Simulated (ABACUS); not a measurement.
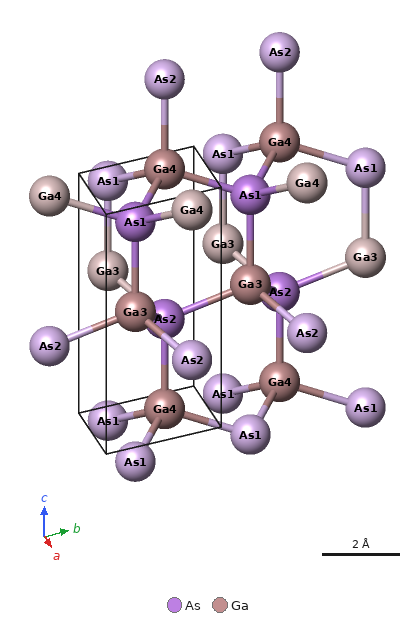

Figure 1. The input geometry (ball-and-stick view of the cell of the calculation, repeated 1 × 2 × 1, seen slightly off an axis; neighbours outside the cell are drawn fainter; atoms are numbered from 1 in the order of the input). Near neighbours in the crystal (not all of them lie inside the picture): As has 4 Ga at 2.43 to 2.45 Å; Ga has 4 As at 2.43 to 2.45 Å.

## Run report: GaAs, single-point calculation at one volume of an equation of state (part 1 of 2)

System: GaAs (4 atoms in the cell).
Method: Kohn-Sham DFT of a periodic cell, PBE, PseudoDojo NC SR 0.4.1 PBE standard, no spin polarisation (ABACUS 3.10.1).

The structure derives from a Materials Project entry. It belongs to a series of runs on one base structure; here: volume scaled by 0.98.

### The input
```python
"""ABACUS run from a structure file: ASE reads it, the script writes STRU, KPT and INPUT."""
import re
import subprocess
from ase.io import read
from ase.units import Bohr

atoms = read("POSCAR")
atoms = atoms[(-atoms.numbers).argsort(kind="stable")]  # ABACUS lists atoms element by element
pseudo = {'As': 'As.upf', 'Ga': 'Ga.upf'}
orbital = {'As': 'As_confined-atom_7au_1s1p1d.orb', 'Ga': 'Ga_confined-atom_8au_1s1p1d.orb'}
magmoms = None
kmesh = [7, 7, 4]
params = {
    'suffix': 'GaAs',
    'calculation': 'scf',
    'basis_type': 'lcao',
    'pseudo_dir': './',
    'orbital_dir': './',
    'symmetry': 1,
    'dft_functional': 'pbe',
    'ecutwfc': 100,
    'pseudo_rcut': 10,
    'nspin': 1,
    'nbands': 34,
    'ks_solver': 'genelpa',
    'smearing_method': 'fd',
    'smearing_sigma': 0.00367493,
    'scf_thr': 1e-07,
    'scf_nmax': 100,
    'mixing_type': 'broyden',
    'mixing_beta': 0.7,
    'cal_force': 1,
    'cal_stress': 1,
    'out_mul': 1,
}

symbols = atoms.get_chemical_symbols()
elements = list(dict.fromkeys(symbols))
lines = ["ATOMIC_SPECIES"] + [f"{e} {atoms.get_masses()[symbols.index(e)]:.4f} {pseudo[e]}" for e in elements]
if orbital:
    lines += ["", "NUMERICAL_ORBITAL"] + [orbital[e] for e in elements]
lines += ["", "LATTICE_CONSTANT", f"{1 / Bohr:.10f}", "", "LATTICE_VECTORS"]
lines += [" ".join(f"{x:.10f}" for x in v) for v in atoms.cell]
lines += ["", "ATOMIC_POSITIONS", "Direct"]
for e in elements:
    lines += ["", e, "0.0", str(symbols.count(e))]
    for i, p in enumerate(atoms.get_scaled_positions(wrap=False)):
        if symbols[i] == e:
            mag = "" if magmoms is None else " mag " + " ".join(str(x) for x in (magmoms[i] if isinstance(magmoms[i], list) else [magmoms[i]]))
            lines.append(" ".join(f"{x:.10f}" for x in p) + " 1 1 1" + mag)
open("STRU", "w").write("\n".join(lines) + "\n")
open("KPT", "w").write("K_POINTS\n0\nGamma\n%d %d %d 0 0 0\n" % tuple(kmesh))
open("INPUT", "w").write("INPUT_PARAMETERS\n" + "".join(f"{k:<20s}{v}\n" for k, v in params.items()))

done = subprocess.run(['mpirun', '-np', '4', 'abacus'])
if done.returncode:
    raise SystemExit(done.returncode)
log = open("OUT.GaAs/running_scf.log").read()
print("final energy (eV):", re.findall(r"FINAL_ETOT_IS (\S+)", log))
```

### File POSCAR
```
GaAs
1.0
    3.9667870152      0.0000000000      0.0000000000
   -1.9833935076      3.4353383265      0.0000000000
    0.0000000000      0.0000000000      6.5419057830
As Ga
2 2
Direct
    0.6666666667      0.3333333333      0.8740159000
    0.3333333333      0.6666666667      0.3740159000
    0.6666666667      0.3333333333      0.4999841000
    0.3333333333      0.6666666667      0.9999841000
```

### File INPUT
```
INPUT_PARAMETERS
suffix              GaAs
calculation         scf
basis_type          lcao
pseudo_dir          ./
orbital_dir         ./
symmetry            1
dft_functional      pbe
ecutwfc             100
pseudo_rcut         10
nspin               1
nbands              34
ks_solver           genelpa
smearing_method     fd
smearing_sigma      0.00367493
scf_thr             1e-07
scf_nmax            100
mixing_type         broyden
mixing_beta         0.7
cal_force           1
cal_stress          1
out_mul             1
```

### File STRU
```
ATOMIC_SPECIES
As 74.9216 As.upf
Ga 69.7230 Ga.upf

NUMERICAL_ORBITAL
As_confined-atom_7au_1s1p1d.orb
Ga_confined-atom_8au_1s1p1d.orb

LATTICE_CONSTANT
1.8897261258

LATTICE_VECTORS
3.9667870152 0.0000000000 0.0000000000
-1.9833935076 3.4353383265 0.0000000000
0.0000000000 0.0000000000 6.5419057830

ATOMIC_POSITIONS
Direct

As
0.0
2
0.6666666667 0.3333333333 0.8740159000 1 1 1
0.3333333333 0.6666666667 0.3740159000 1 1 1

Ga
0.0
2
0.6666666667 0.3333333333 0.4999841000 1 1 1
0.3333333333 0.6666666667 0.9999841000 1 1 1
```

### File KPT
```
K_POINTS
0
Gamma
7 7 4 0 0 0
```

Run on 4 threads of Intel Xeon (Sapphire Rapids), 16 GiB of memory available, shared host.

Launched with:
```bash
OMP_NUM_THREADS=1 python run_abacus.py > log
```

### Log
```
ABACUS v3.10.1

               Atomic-orbital Based Ab-initio Computation at UStc

 ------------------------------------------------------------------------------------

 READING GENERAL INFORMATION
                           global_out_dir = OUT.GaAs/
                           global_in_card = INPUT
                               pseudo_dir = ./
                              orbital_dir = ./
                                    DSIZE = 4
                                    GSIZE = 1

 READING UNITCELL INFORMATION
                                    ntype = 2
                  lattice constant (Bohr) = 1.88973
              lattice constant (Angstrom) = 1

 READING ATOM TYPE 1
                               atom label = As
                      L=0, number of zeta = 1
                      L=1, number of zeta = 1
                      L=2, number of zeta = 1
             number of atom for this type = 2

 READING ATOM TYPE 2
                               atom label = Ga
                      L=0, number of zeta = 1
                      L=1, number of zeta = 1
                      L=2, number of zeta = 1
             number of atom for this type = 2

                        TOTAL ATOM NUMBER = 4
DIRECT COORDINATES
    atom                   x                   y                   z     mag                  vx                  vy                  vz
taud_As1            0.6666666667        0.3333333333        0.8740159000  0.0000        0.0000000000        0.0000000000        0.0000000000
taud_As2            0.3333333333        0.6666666667        0.3740159000  0.0000        0.0000000000        0.0000000000        0.0000000000
taud_Ga1            0.6666666667        0.3333333333        0.4999841000  0.0000        0.0000000000        0.0000000000        0.0000000000
taud_Ga2            0.3333333333        0.6666666667        0.9999841000  0.0000        0.0000000000        0.0000000000        0.0000000000

                          Volume (Bohr^3) = 601.602
                             Volume (A^3) = 89.1481

 Lattice vectors: (Cartesian coordinate: in unit of a_0)
             +3.96679                  +0                  +0
             -1.98339            +3.43534                  +0
                   +0                  +0            +6.54191
 Reciprocal vectors: (Cartesian coordinate: in unit of 2 pi/a_0)
            +0.252093           +0.145546                  -0
                   -0           +0.291092                  -0
                   +0                  -0           +0.152861
 The esolver type has been set to : ksdft_lcao

                PAO radial cut off (Bohr) = 10

 Read in pseudopotential file is As.upf
                     pseudopotential type = NC
          exchange-correlation functional = PBE
                 nonlocal core correction = 1
                        valence electrons = 15
                                     lmax = 2
                           number of zeta = 3
                     number of projectors = 6
                           L of projector = 0
                           L of projector = 0
                           L of projector = 1
                           L of projector = 1
                           L of projector = 2
                           L of projector = 2
                PAO radial cut off (Bohr) = 10

 Read in pseudopotential file is Ga.upf
                     pseudopotential type = NC
          exchange-correlation functional = PBE
                 nonlocal core correction = 1
                        valence electrons = 13
                                     lmax = 2
                           number of zeta = 3
                     number of projectors = 6
                           L of projector = 0
                           L of projector = 0
                           L of projector = 1
                           L of projector = 1
                           L of projector = 2
                           L of projector = 2
     initial pseudo atomic orbital number = 36

 SETUP THE ELECTRONS NUMBER
            electron number of element As = 15
      total electron number of element As = 30
            electron number of element Ga = 13
      total electron number of element Ga = 26
            AUTOSET number of electrons:  = 56
                           occupied bands = 28
                                   NLOCAL = 36
                                   NBANDS = 34
                                   NBANDS = 34
                                   NLOCAL = 36

%%%%%%%%%%%%%%%%%%%%%%%%%%%%%%%%%%%%%%%%%%%%%%%%%%%%%%%%%%%%%%%%%%%%%%%%%%%%%%%%%%%%%%%%%%%%%%%%%%%%%%%%%%
 Warning: the number of valence electrons in pseudopotential > 5 for As: [Ar] 3d10 4s2 4p3
 Warning: the number of valence electrons in pseudopotential > 3 for Ga: [Ar] 3d10 4s2 4p1
 Pseudopotentials with additional electrons can yield (more) accurate outcomes, but may be less efficient.
 If you're confident that your chosen pseudopotential is appropriate, you can safely ignore this warning.
%%%%%%%%%%%%%%%%%%%%%%%%%%%%%%%%%%%%%%%%%%%%%%%%%%%%%%%%%%%%%%%%%%%%%%%%%%%%%%%%%%%%%%%%%%%%%%%%%%%%%%%%%%

 SETUP THE PLANE WAVE BASIS
 energy cutoff for charge/potential (unit:Ry) = 400
            fft grid for charge/potential = [ 48, 48, 80 ]
                        fft grid division = [ 4, 4, 4 ]
        big fft grid for charge/potential = [ 12, 12, 20 ]
                                     nbxx = 720
                                     nrxx = 46080

 SETUP PLANE WAVES FOR CHARGE/POTENTIAL
                    number of plane waves = 81241
                         number of sticks = 1555

 PARALLEL PW FOR CHARGE/POTENTIAL
     PROC   COLUMNS(POT)             PW
        1            388          20310
        2            387          20311
        3            386          20310
        4            394          20310
 --------------- sum -------------------
        4           1555          81241
                            number of |g| = 3366
                                  max |g| = 36.1817
                                  min |g| = 0.0847346

----------- Double Check Mixing Parameters Begin ------------
mixing_type: broyden
mixing_beta: 0.7
mixing_gg0: 1
mixing_gg0_min: 0.1
mixing_ndim: 8
----------- Double Check Mixing Parameters End ------------

 LATTICE VECTORS: (CARTESIAN COORDINATE: IN UNIT OF A0)
             +3.96679                  +0                  +0
             -1.98339            +3.43534                  +0
                   +0                  +0            +6.54191
                       right hand lattice = 1
                                   NORM_A = 3.96679
                                   NORM_B = 3.96679
                                   NORM_C = 6.54191
                           ALPHA (DEGREE) = 90
                           BETA  (DEGREE) = 90
                           GAMMA (DEGREE) = 120

 The lattice vectors have been changed (STRU_SIMPLE.cif)

(for optimal symmetric configuration:)
                             BRAVAIS TYPE = 4
                     BRAVAIS LATTICE NAME = 04. Hexagonal cell
                                    ibrav = 4
                                    IBRAV = 4
                                  BRAVAIS = HEXAGONAL CELL
                       LATTICE CONSTANT A = 3.96679
                                C/A RATIO = 1.64917
Original cell was already a primitive cell.
                        ROTATION MATRICES = 24
              PURE POINT GROUP OPERATIONS = 6
                   SPACE GROUP OPERATIONS = 12
                                       C2 = 0
                                       C3 = 2
                                       C4 = 0
                                       C6 = 0
                                       S1 = 3
                                       S3 = 0
                                       S4 = 0
                                       S6 = 0
                              POINT GROUP = C_3v
                                       C2 = 1
                                       C3 = 2
                                       C4 = 0
                                       C6 = 2
                                       S1 = 6
                                       S3 = 0
                                       S4 = 0
                                       S6 = 0
               POINT GROUP IN SPACE GROUP = C_6v

 SETUP K-POINTS
                                    nspin = 1
                   Input type of k points = Monkhorst-Pack(Gamma)
                                   nkstot = 196
                       right hand lattice = 1
(for reciprocal lattice: )
                             BRAVAIS TYPE = 4
                     BRAVAIS LATTICE NAME = 04. Hexagonal cell
                                    ibrav = 4
                       right hand lattice = 1
(for k-lattice: )
                             BRAVAIS TYPE = 4
                     BRAVAIS LATTICE NAME = 04. Hexagonal cell
                                    ibrav = 4
                       right hand lattice = 1
                        ROTATION MATRICES = 24
                               nkstot_ibz = 24
K-POINTS REDUCTION ACCORDING TO SYMMETRY
     IBZ    DIRECT_X    DIRECT_Y    DIRECT_Z  WEIGHT  ibz2bz
       1  0.00000000  0.00000000  0.00000000  0.0051       0
       2 -0.14285714  0.14285714  0.00000000  0.0306       1
       3 -0.28571429  0.28571429  0.00000000  0.0306       2
       4 -0.42857143  0.42857143  0.00000000  0.0306       3
       5 -0.14285714  0.28571429  0.00000000  0.0306       8
       6 -0.28571429  0.42857143  0.00000000  0.0612       9
       7  0.42857143  0.42857143  0.00000000  0.0306      10
       8  0.42857143  0.28571429  0.00000000  0.0306      16
       9  0.00000000  0.00000000  0.25000000  0.0102      49
      10 -0.14285714  0.14285714  0.25000000  0.0612      50
      11 -0.28571429  0.28571429  0.25000000  0.0612      51
      12 -0.42857143  0.42857143  0.25000000  0.0612      52
      13 -0.14285714  0.28571429  0.25000000  0.0612      57
      14 -0.28571429  0.42857143  0.25000000  0.1224      58
      15  0.42857143  0.42857143  0.25000000  0.0612      59
      16  0.42857143  0.28571429  0.25000000  0.0612      65
      17  0.00000000  0.00000000  0.50000000  0.0051      98
      18 -0.14285714  0.14285714  0.50000000  0.0306      99
      19 -0.28571429  0.28571429  0.50000000  0.0306     100
      20 -0.42857143  0.42857143  0.50000000  0.0306     101
      21 -0.14285714  0.28571429  0.50000000  0.0306     106
      22 -0.28571429  0.42857143  0.50000000  0.0612     107
      23  0.42857143  0.42857143  0.50000000  0.0306     108
      24  0.42857143  0.28571429  0.50000000  0.0306     114

                               nkstot now = 24
[... K-POINTS DIRECT COORDINATES: 24 rows ...]

           k-point number in this process = 24
       minimum distributed K point number = 24
[... stars of the k points ...]

[... K-POINTS CARTESIAN COORDINATES: 24 rows ...]

[... K-POINTS DIRECT COORDINATES: 24 rows ...]

 SETUP PLANE WAVES FOR WAVE FUNCTIONS
     energy cutoff for wavefunc (unit:Ry) = 100
              fft grid for wave functions = [ 48, 48, 80 ]
                    number of plane waves = 12613
                         number of sticks = 439

 PARALLEL PW FOR WAVE FUNCTIONS
     PROC   COLUMNS(POT)             PW
        1            110           3156
        2            110           3154
        3            110           3154
        4            109           3149
 --------------- sum -------------------
        4            439          12613

 SET NONLOCAL PSEUDOPOTENTIAL PROJECTORS
 SET NONLOCAL PSEUDOPOTENTIAL PROJECTORS
 max number of nonlocal projetors among all species is 6

 -------------------------------------------
 SELF-CONSISTENT
 -------------------------------------------

 SETUP SEARCHING RADIUS FOR PROGRAM TO SEARCH ADJACENT ATOMS
                  longest orb rcut (Bohr) = 8
   longest nonlocal projector rcut (Bohr) = 1.94
                     search radius (Bohr) = 19.9
              searching radius is (Bohr)) = 19.9
         searching radius unit is (Bohr)) = 1.89
                         PeriodicBoundary = 1
                        Radius(unit:lat0) = 10.5
                                   glayer = [ 5, 5, 3 ]
                             glayer_minus = [ 4, 4, 2 ]

Find the coordinate range of the input atom(unit:lat0).
                                  min_tau = [ -23.8, -12.6, -10.6 ]
                                  max_tau = [ 25.8, 16, 19.6 ]
                                BoxNumber = [ 9, 9, 5 ]

 SETUP EXTENDED REAL SPACE GRID FOR GRID INTEGRATION
                          real space grid = [ 48, 48, 80 ]
                 big cell numbers in grid = [ 12, 12, 20 ]
             meshcell numbers in big cell = [ 4, 4, 4 ]
                        extended fft grid = [ 15, 15, 13 ]
                dimension of extened grid = [ 43, 43, 47 ]
                            UnitCellTotal = 75
              Atom number in sub-FFT-grid = 4
    Local orbitals number in sub-FFT-grid = 36
                                ParaV.nnr = 10850
                                 init_chg = atomic

 LCAO ALGORITHM --------------- ION=   1  ELEC=   1--------------------------------

 Density error is 0.0276578749252
----------------------------------------------------------
     Energy           Rydberg                 eV
----------------------------------------------------------
 E_KohnSham     -730.0774844266      -9933.2137697075
 E_Harris       -730.3390025751      -9936.7719066576
 E_Fermi        0.6903392487         9.3925473360
----------------------------------------------------------

 LCAO ALGORITHM --------------- ION=   1  ELEC=   2--------------------------------

 Density error is 0.00674671640486
----------------------------------------------------------
     Energy           Rydberg                 eV
----------------------------------------------------------
 E_KohnSham     -730.0867856492      -9933.3403193344
 E_Harris       -730.6696433689      -9941.2705054448
 E_Fermi        0.7004833938         9.5305655100
----------------------------------------------------------

 LCAO ALGORITHM --------------- ION=   1  ELEC=   3--------------------------------

 Density error is 0.00202547770088
----------------------------------------------------------
     Energy           Rydberg                 eV
----------------------------------------------------------
 E_KohnSham     -730.0868904484      -9933.3417452003
 E_Harris       -730.2034554130      -9934.9276929062
 E_Fermi        0.6978459206         9.4946808469
----------------------------------------------------------

 LCAO ALGORITHM --------------- ION=   1  ELEC=   4--------------------------------

 Density error is 9.80197066072e-05
----------------------------------------------------------
     Energy           Rydberg                 eV
```
